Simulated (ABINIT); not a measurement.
Positron calculation, with input and output: Os (part 1 of 2)

Os (2 atoms in the cell), computed with Kohn-Sham DFT of a periodic cell, PBE, JTH PAW PBE v2.0, no spin polarisation (ABINIT 10.8.3).

The structure derives from an entry of the Crystallography Open Database.

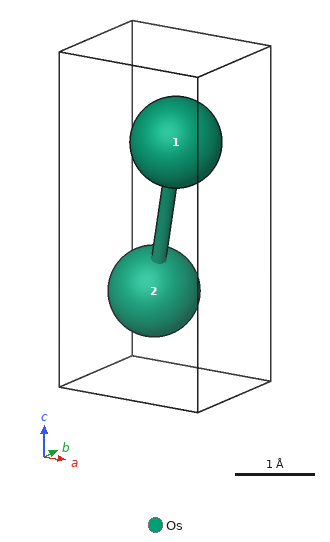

Fig. 1: The input geometry (ball-and-stick view of the cell of the calculation, seen slightly off an axis; atoms are numbered from 1 in the order of the input).

**Summary**

```json
{"quantity": "outcome", "value": "converged"}
{"quantity": "space group (tolerance 0.01 Å)", "value": "P6₃/mmc (194)"}
{"quantity": "electrons treated", "value": "16"}
{"quantity": "free energy", "value": "−857.8151 eV"}
{"quantity": "positron lifetime (one of the program's estimates)", "value": "84.5 ps"}
{"quantity": "Fermi energy", "value": "9.820 eV"}
{"quantity": "gap on the k-point mesh", "value": "none (metallic)"}
{"quantity": "pressure", "value": "8.38 GPa"}
{"quantity": "largest force (length of the vector)", "value": "under 0.001 eV/Å"}
{"quantity": "hardware", "value": "1 thread of Arm Neoverse V1, 24 GiB of memory available, shared host"}
```

Points of doubt noted for this run: PAW basis incomplete for positron. Spin–orbit coupling is left out, which matters for Os. The cell is under a pressure of 8.4 GPa at this level, so it is not at its equilibrium volume.

**Input**
```
# Datasets
ndtset 2

# Pseudopotentials
pp_dirpath "./"
pseudos "Os.GGA_PBE-JTH.xml"

# Structure
acell 5.1667001973 5.1667001974 8.1630499405
rprim
     1.0000000000     0.0000000000     0.0000000000
    -0.5000000000     0.8660254038     0.0000000000
     0.0000000000     0.0000000000     1.0000000000
ntypat 1
znucl 76
natom 2
typat 1 1
xred
            2/3            1/3            3/4
            1/3            2/3            1/4

# Plane-wave basis
ecut 11.0
pawecutdg 22.0

# Exchange and correlation
ixc 11

# SCF cycle
nstep 80

# Output
iomode 3
prteig 0
prtebands 0
prtwf 0

# Dataset 1: electrons
kptopt1 1
ngkpt1 8 8 4
nshiftk1 1
shiftk1 0.0 0.0 0.0
nband1 12
occopt1 3
tsmear1 0.00499791
tolvrs1 1.0e-10
prtden1 1

# Dataset 2: positron in the electrons' density
positron2 1
ixcpositron2 3
getden2 1
kptopt2 0
nkpt2 1
kpt2 0.0 0.0 0.0
nband2 1
occopt2 2
occ2 1.0
posocc2 1.0
toldfe2 1.0e-9
optforces2 0
optstress2 0
prtden2 0
```

Command:
```bash
abinit run.abi > log 2>&1
```

**Output**
```
.Version 10.8.3 of ABINIT
 DATASET    1 : space group P6_3/m m c (#194); Bravais hP (primitive hexag.)
================================================================================
 Values of the parameters that define the memory need for DATASET  1.
     intxc =       0    ionmov =       0      iscf =      17    lmnmax =      18
     lnmax =       6     mgfft =      27  mpssoang =       3    mqgrid =    3001
     natom =       2  nloc_mem =       2    nspden =       1   nspinor =       1
    nsppol =       1      nsym =      24    n1xccc =       1    ntypat =       1
    occopt =       3   xclevel =       2
       mpw =         339          nfft =        6912          nkpt =          30
 PAW method is used; the additional fine FFT grid is defined by:
   mgfftf=        36    nfftf =     20736
================================================================================
================================================================================

 DATASET    2 : space group P6_3/m m c (#194); Bravais hP (primitive hexag.)
================================================================================
 Values of the parameters that define the memory need for DATASET  2.
     intxc =       0    ionmov =       0      iscf =      17    lmnmax =      18
     lnmax =       6     mgfft =      27  mpssoang =       3    mqgrid =    3001
     natom =       2  nloc_mem =       2    nspden =       1   nspinor =       1
    nsppol =       1      nsym =      24    n1xccc =       1    ntypat =       1
    occopt =       2   xclevel =       2
       mpw =         157          nfft =        6912          nkpt =           1
 PAW method is used; the additional fine FFT grid is defined by:
   mgfftf=        36    nfftf =     20736
================================================================================
================================================================================

--------------------------------------------------------------------------------
------------- Echo of variables that govern the present computation ------------
--------------------------------------------------------------------------------
 -outvars: echo values of preprocessed input variables --------
            acell      5.1667001973E+00  5.1667001974E+00  8.1630499405E+00 Bohr
              amu      1.90200000E+02
             ecut      1.10000000E+01 Hartree
           getden1          0
           getden2          1
              ixc          11
      ixcpositron1          1
      ixcpositron2          3
           jdtset        1    2
           kptopt1          1
           kptopt2          0
         kptrlatt        8    0    0      0    8    0      0    0    4
          kptrlen1     3.26521998E+01
          kptrlen2     3.00000000E+01
            natom           2
            nband1         12
            nband2          1
           ndtset           2
            ngfft          16      16      27
          ngfftdg          24      24      36
             nkpt1         30
             nkpt2          1
            nstep          80
             nsym          24
           ntypat           1
           occopt1          3
           occopt2          2
        optforces1          2
        optforces2          0
        optstress1          1
        optstress2          0
        pawecutdg      2.20000000E+01 Hartree
         positron1          0
         positron2          1
           prtden1          1
           prtden2          0
        prtebands           0
           prteig           0
            prtwf           0
            rprim      1.0000000000E+00  0.0000000000E+00  0.0000000000E+00
                      -5.0000000000E-01  8.6602540380E-01  0.0000000000E+00
                       0.0000000000E+00  0.0000000000E+00  1.0000000000E+00
           shiftk1     0.00000000E+00  0.00000000E+00  0.00000000E+00
           shiftk2     5.00000000E-01  5.00000000E-01  5.00000000E-01
          spgroup         194
           toldfe1     0.00000000E+00 Hartree
           toldfe2     1.00000000E-09 Hartree
           tolvrs1     1.00000000E-10
           tolvrs2     0.00000000E+00
           tsmear1     4.99791000E-03 Hartree
           tsmear2     1.00000000E-02 Hartree
            typat      1  1
           useylm           1
           xangst      1.3670499991E+00  7.8926668498E-01  3.2397749978E+00
                      -1.7639297297E-11  1.5785333700E+00  1.0799249993E+00
            xcart      2.5833500986E+00  1.4914978749E+00  6.1222874554E+00
                      -3.3333440945E-11  2.9829957498E+00  2.0407624851E+00
             xred      6.6666666667E-01  3.3333333333E-01  7.5000000000E-01
                       3.3333333333E-01  6.6666666667E-01  2.5000000000E-01
            znucl       76.00000

================================================================================

 chkinp: Checking input parameters for consistency, jdtset=   1.

 chkinp: Checking input parameters for consistency, jdtset=   2.

================================================================================
== DATASET  1 ==================================================================

--- !DatasetInfo
iteration_state: {dtset: 1, }
dimensions: {natom: 2, nkpt: 30, mband: 12, nsppol: 1, nspinor: 1, nspden: 1, mpw: 339, }
cutoff_energies: {ecut:  11.0, pawecutdg:  22.0, }
electrons: {nelect:   1.60000000E+01, charge:   0.00000000E+00, occopt:   3.00000000E+00, tsmear:   4.99791000E-03, }
meta: {optdriver: 0, ionmov: 0, optcell: 0, iscf: 17, paral_kgb: 0, }
...

 Exchange-correlation functional for the present dataset will be:
  GGA: Perdew-Burke-Ernzerhof functional - ixc=11
  J.P.Perdew, K.Burke, M.Ernzerhof, PRL 77, 3865 (1996)

 Real(R)+Recip(G) space primitive vectors, cartesian coordinates (Bohr,Bohr^-1):
 R(1)=  5.1667002  0.0000000  0.0000000  G(1)=  0.1935471  0.1117445  0.0000000
 R(2)= -2.5833501  4.4744936  0.0000000  G(2)=  0.0000000  0.2234890  0.0000000
 R(3)=  0.0000000  0.0000000  8.1630499  G(3)=  0.0000000  0.0000000  0.1225032
 Unit cell volume ucvol=  1.8871639E+02 bohr^3
 Angles (23,13,12)=  9.00000000E+01  9.00000000E+01  1.20000000E+02 degrees

 Coarse grid specifications (used for wave-functions):

 getcut: wavevector=  0.0000  0.0000  0.0000  ngfft=  16  16  27
         ecut(hartree)=     11.000   => boxcut(ratio)=   2.07417

 Fine grid specifications (used for densities):

 getcut: wavevector=  0.0000  0.0000  0.0000  ngfft=  24  24  36
         ecut(hartree)=     22.000   => boxcut(ratio)=   2.08869

--- Pseudopotential description ------------------------------------------------
- pspini: atom type   1  psp file is ./Os.GGA_PBE-JTH.xml
 Pseudopotential format is: paw10
 basis_size (lnmax)=  6 (lmn_size= 18), orbitals=   0   0   1   1   2   2
 Spheres core radius: rc_sph= 2.51433382
 Shapefunction is SIN type: shapef(r)=[sin(pi*r/rshp)/(pi*r/rshp)]**2
 Radius for shape functions =  2.20742193
 Compensation charge density is not taken into account in XC energy/potential

   1.04369941E+03                                ecore*ucvol(ha*bohr**3)
--------------------------------------------------------------------------------

================================================================================

--- !BeginCycle
iteration_state: {dtset: 1, }
solver: {iscf: 17, nstep: 80, nline: 4, wfoptalg: 10, }
tolerances: {tolvrs: 1.00E-10, }
...

     iter   Etot(hartree)      deltaE(h)  residm     nres2
 ETOT  1  -31.546796326437    -3.155E+01 1.072E-01 6.614E+00
 ETOT  2  -31.526933818940     1.986E-02 1.506E-03 2.919E-01
 ETOT  3  -31.523948214981     2.986E-03 3.400E-04 1.120E-02
 ETOT  4  -31.524106592218    -1.584E-04 6.576E-05 4.876E-04
 ETOT  5  -31.524124732707    -1.814E-05 1.423E-05 4.143E-06
 ETOT  6  -31.524124842371    -1.097E-07 5.109E-06 5.160E-08
 ETOT  7  -31.524124847123    -4.753E-09 5.535E-07 3.513E-09
 ETOT  8  -31.524124847134    -1.031E-11 4.217E-07 1.628E-11

 At SCF step    8       nres2   =  1.63E-11 < tolvrs=  1.00E-10 =>converged.

 Cartesian components of stress tensor (hartree/bohr^3)
  sigma(1 1)= -2.79599416E-04  sigma(3 2)=  0.00000000E+00
  sigma(2 2)= -2.79599418E-04  sigma(3 1)=  0.00000000E+00
  sigma(3 3)= -2.95475989E-04  sigma(2 1)=  3.24363681E-13

--- !ResultsGS
iteration_state: {dtset: 1, }
comment   : Summary of ground state results
lattice_vectors:
- [  5.1667002,   0.0000000,   0.0000000, ]
- [ -2.5833501,   4.4744936,   0.0000000, ]
- [  0.0000000,   0.0000000,   8.1630499, ]
lattice_lengths: [   5.16670,    5.16670,    8.16305, ]
lattice_angles: [ 90.000,  90.000, 120.000, ] # degrees, (23, 13, 12)
lattice_volume:   1.8871639E+02
convergence: {deltae: -1.031E-11, res2:  1.628E-11, residm:  4.217E-07, diffor: null, }
etotal    :  -3.15241248E+01
entropy   :   0.00000000E+00
fermie    :   3.60872816E-01
cartesian_stress_tensor: # hartree/bohr^3
- [ -2.79599416E-04,   3.24363681E-13,   0.00000000E+00, ]
- [  3.24363681E-13,  -2.79599418E-04,   0.00000000E+00, ]
- [  0.00000000E+00,   0.00000000E+00,  -2.95475989E-04, ]
pressure_GPa:   8.3818E+00
xred      :
- [  6.6667E-01,   3.3333E-01,   7.5000E-01, Os]
- [  3.3333E-01,   6.6667E-01,   2.5000E-01, Os]
cartesian_forces: # hartree/bohr
- [  5.21153758E-29,   1.50444131E-28,  -0.00000000E+00, ]
- [ -5.21153758E-29,  -1.50444131E-28,  -0.00000000E+00, ]
force_length_stats: {min:   1.59215103E-28, max:   1.59215103E-28, mean:   1.59215103E-28, }
...

 Integrated electronic density in atomic spheres:
 ------------------------------------------------
 Atom  Sphere_radius  Integrated_density
    1        2.51433          6.62590484
    2        2.51433          6.62590484

================================================================================

 ----iterations are completed or convergence reached----

 Mean square residual over all n,k,spin=   12.225E-10; max=  42.170E-08
 reduced coordinates (array xred) for    2 atoms
       0.666666666667      0.333333333333      0.750000000000
       0.333333333333      0.666666666667      0.250000000000
 rms dE/dt=  3.8080E-28; max dE/dt=  5.3853E-28; dE/dt below (all hartree)
    1       0.000000000000     -0.000000000000      0.000000000000
    2       0.000000000000      0.000000000000      0.000000000000

 cartesian coordinates (angstrom) at end:
    1      1.36704999905335     0.78926668498368     3.23977499778387
    2     -0.00000000001764     1.57853336996736     1.07992499926129

 cartesian forces (hartree/bohr) at end:
    1      0.00000000000000     0.00000000000000    -0.00000000000000
    2     -0.00000000000000    -0.00000000000000    -0.00000000000000
 frms,max,avg= 9.1922883E-29 1.5044413E-28   0.000E+00  0.000E+00  0.000E+00 h/b
```
